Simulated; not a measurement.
# Cu3Ge (P-6m2): cell relaxations under several functionals in Python

Aim: cell relaxations under several functionals, for Cu3Ge (P-6m2), run from a script.

Program: an electronic-structure code, driven from Python. The levels of theory stand in the script. These are calculated values, not measurements.

## (1) The system

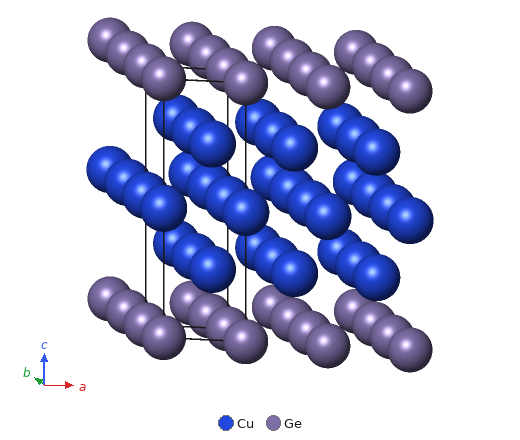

The structure that the script starts from, seen slightly off an axis (copper blue, germanium purple). 3×3×1 cells are drawn. Atoms on cell faces are repeated.

The script holds or builds the structure itself.

## (2) The script

Input file cu3ge_lattice.py:

```python
import dft as az
import numpy as np

def edges_and_angles(cell):
    cell = np.asarray(cell)
    a, b, c = np.linalg.norm(cell, axis=1)
    cosines = cell[1] @ cell[2] / (b * c), cell[0] @ cell[2] / (a * c), cell[0] @ cell[1] / (a * b)
    return (a, b, c, *np.degrees(np.arccos(cosines)))

lattice = az.Lattice.of(
    (2.728374, 0.0, 0.0),
    (-1.364187, 2.362841, 0.0),
    (0.0, 0.0, 8.269485),
)
sites = [
    ("Cu", (0.0, 0.0, 0.5)),
    ("Cu", (2 / 3, 1 / 3, 0.742308)),
    ("Cu", (2 / 3, 1 / 3, 0.257692)),
    ("Ge", (0.0, 0.0, 0.0)),
]
crystal = az.Crystal(lattice=lattice)
for symbol, position in sites:
    crystal = crystal.atom(symbol, position)

job = (
    crystal.calculation()
    .occupations("fermi_dirac")
    .kpoints(9, 9, 3)
    .basis(450)
    .scf(tolerance=1e-10)
    .relax(cell=True, force_tolerance=0.02, max_steps=100)
)

levels = [("blyp", "d3bj"), ("pbesol", "d3bj"), ("lda", "none")]
print("level            a       b       c    alpha   beta  gamma  V/atom  steps")
for name, dispersion in levels:
    seen = []
    run = job.functional(name, dispersion=dispersion).session().plan()
    res = run.execute(on_event=lambda e: seen.append(e) if e["event"] == "relax_step" else None)
    cell = res.lattice.cell_ang
    label = name if dispersion == "none" else f"{name}+{dispersion}"
    print("{:13s} {:7.4f} {:7.4f} {:7.4f} {:6.2f} {:6.2f} {:6.2f}".format(label, *edges_and_angles(cell)), f"{abs(np.linalg.det(cell)) / len(res.lattice.sites):7.3f} {len(seen):5d}")
```

## (3) The input behind the calls

The engine receives this input (first run):

```yaml
crystal:
  lattice:
    - [2.728374, 0.0, 0.0]
    - [-1.364187, 2.362841, 0.0]
    - [0.0, 0.0, 8.269485]
  atoms:
    - { symbol: Cu, position: [0.0, 0.0, 0.5] }
    - { symbol: Cu, position: [0.6666666666666666, 0.3333333333333333, 0.742308] }
    - { symbol: Cu, position: [0.6666666666666666, 0.3333333333333333, 0.257692] }
    - { symbol: Ge, position: [0.0, 0.0, 0.0] }
basis:
  ecutwfc: 450.0
kpoints:
  mp_grid:
    grid: [9, 9, 3]
hamiltonian:
  xc: blyp
  dispersion: d3bj
scf:
  convergence:
    dr2_threshold: 1.0e-10
  occupations:
    method: fermi_dirac
relax:
  f_tol: 0.02
  max_steps: 100
  cell: {}
```

## (4) The run

Started as:

```console
> python cu3ge_lattice.py
```

The program printed:

```text
level            a       b       c    alpha   beta  gamma  V/atom  steps
blyp+d3bj      2.7006  2.7006  8.0645  90.00  90.00 120.00  12.734     7
pbesol+d3bj    2.6542  2.6542  7.9821  90.00  90.00 120.00  12.175     7
lda            2.6746  2.6746  7.9444  90.00  90.00 120.00  12.304     7
```

It took 4.1 min on 1 thread of Arm Neoverse N1, shared host; peak memory 0.44 GiB.

## (5) What changed from run to run

The engine's inputs for the other runs:

Run 2, against run 1:

```diff
@@ -17 +17 @@
-  xc: blyp
+  xc: pbesol
```

Run 3, against run 1:

```diff
@@ -17,2 +17,2 @@
-  xc: blyp
-  dispersion: d3bj
+  xc: lda
+  dispersion: none
```

## (6) The runs side by side

The 3 runs, in the order started:

| run | functional | dispersion | energy (eV/atom) | final volume (Å³/atom) | pressure (GPa) | SCF cycles in all | CPU time (s) |
| --- | --- | --- | --- | --- | --- | --- | --- |
| 1 | blyp | d3bj | -6052.8516 | 12.73 | 0.00 | 70 | 81 |
| 2 | pbesol | d3bj | -6005.3042 | 12.17 | -0.02 | 70 | 81 |
| 3 | lda | none | -5970.5536 | 12.30 | -0.02 | 73 | 82 |

Energies are free energies F = E - TS of the smeared occupations. Totals under unlike functionals or potentials can't be compared directly.

## (7) How the relaxation of run 1 went

Relaxation path:

```csv
step,energy from step 1 (eV/cell),largest force component (eV/Å),pressure (GPa),volume (Å³)
1,0.0000,0.1634,-5.25,53.31
2,-0.0386,0.0998,-2.06,51.73
3,-0.0462,0.0040,0.27,50.79
4,-0.0465,0.0058,0.04,50.90
5,-0.0467,0.0070,-0.07,50.96
6,-0.0467,0.0007,0.00,50.94
7,-0.0457,0.0006,0.00,50.94
```

Step 1 is the start. Step 7 repeats the geometry before it on a plane-wave basis chosen anew for that cell, so its energy need not be comparable with the rows above.

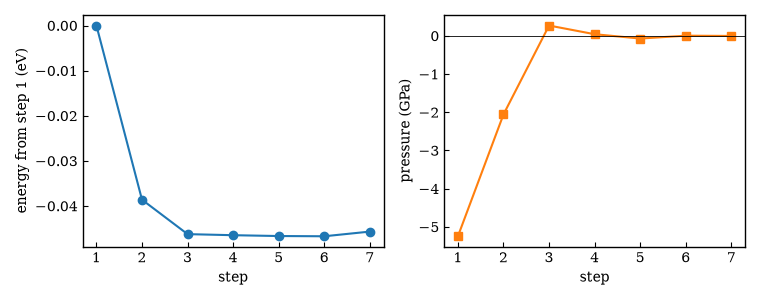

Energy and pressure along the relaxation.

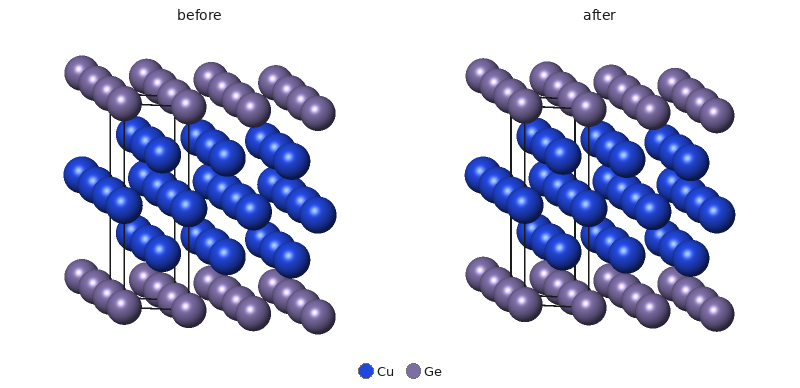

The structure before (left) and after (right) the relaxation, drawn at the same scale.

|  | before | after | change |
| --- | --- | --- | --- |
| a (Å) | 2.728 | 2.701 | -1.0 % |
| b (Å) | 2.728 | 2.701 | -1.0 % |
| c (Å) | 8.269 | 8.064 | -2.5 % |
| volume (Å³/atom) | 13.33 | 12.73 | -4.5 % |
| shortest distance (Å) | 2.549 | 2.493 | -2.2 % |
| space group (0.01 Å) | P-6m2 | P-6m2 | same |

The run keeps the 12 symmetry operations of the start, so it could not have lowered the symmetry.

## (8) Path of the relaxation of run 3

Relaxation path:

| step | E - E(step 1) (eV/cell) | largest force component (eV/Å) | pressure (GPa) | volume (Å³) |
| --- | --- | --- | --- | --- |
| 1 | 0.0000 | 0.1284 | -9.67 | 53.31 |
| 2 | -0.1250 | 0.0930 | -3.33 | 50.32 |
| 3 | -0.1404 | 0.0043 | 0.67 | 48.95 |
| 4 | -0.1415 | 0.0075 | 0.09 | 49.15 |
| 5 | -0.1420 | 0.0156 | 0.09 | 49.17 |
| 6 | -0.1422 | 0.0003 | 0.00 | 49.22 |
| 7 | -0.1403 | 0.0002 | -0.02 | 49.22 |

Step 1 is the start. Step 7 repeats the geometry before it on a plane-wave basis chosen anew for that cell, so its energy need not be comparable with the rows above.

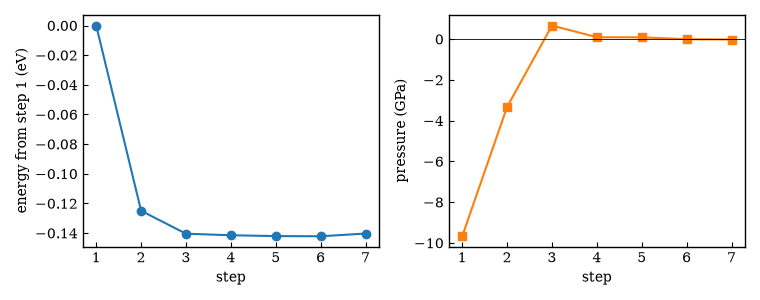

Energy and pressure along the relaxation.

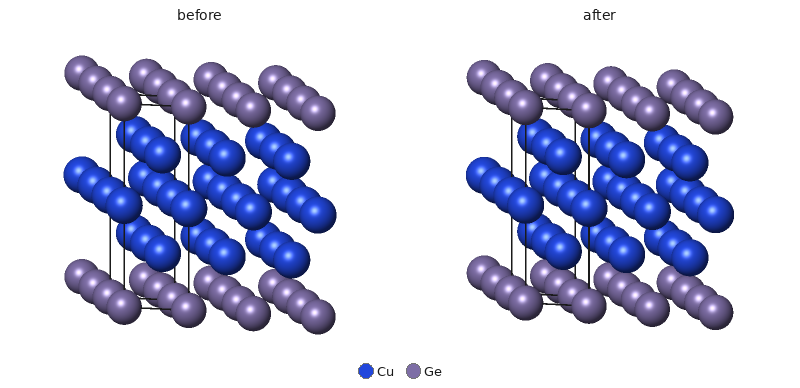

The structure before (left) and after (right) the relaxation, drawn at the same scale.

|  | before | after | change |
| --- | --- | --- | --- |
| a (Å) | 2.728 | 2.675 | -2.0 % |
| b (Å) | 2.728 | 2.675 | -2.0 % |
| c (Å) | 8.269 | 7.944 | -3.9 % |
| volume (Å³/atom) | 13.33 | 12.30 | -7.7 % |
| shortest distance (Å) | 2.549 | 2.470 | -3.1 % |
| space group (0.01 Å) | P-6m2 | P-6m2 | same |

The run keeps the 12 symmetry operations of the start, so it could not have lowered the symmetry.

## (9) Outcome

```
      quantity                                             value
 runs compared                                                 3
relaxed volume  12.17 (pbesol d3bj) to 12.73 Å³/atom (blyp d3bj)
```

From smallest to largest: PBEsol+D3BJ (12.17 Å³ an atom, -8.7 % against the start), LDA (12.30 Å³ an atom, -7.7 % against the start) and BLYP+D3BJ (12.73 Å³ an atom, -4.5 % against the start). The spread is 4.6 % in volume. In run 1, the volume shrank by 4.5 % over 5 moves, and the space group stayed P-6m2. In run 3, over 5 moves the cell shrank by 7.7 % in volume, and the space group stayed P-6m2. Notes:
- BLYP and dispersion corrections can be off by several per cent in the lattices of metals, and by several GPa in the pressure at a fixed cell.
- The mesh is modest for a metal, so energies can be off by several to tens of meV an atom and pressures by half a GPa or more; differences at equal mesh fare better.
- The structure comes from a database of computed cells and needn't be a stable or known phase.
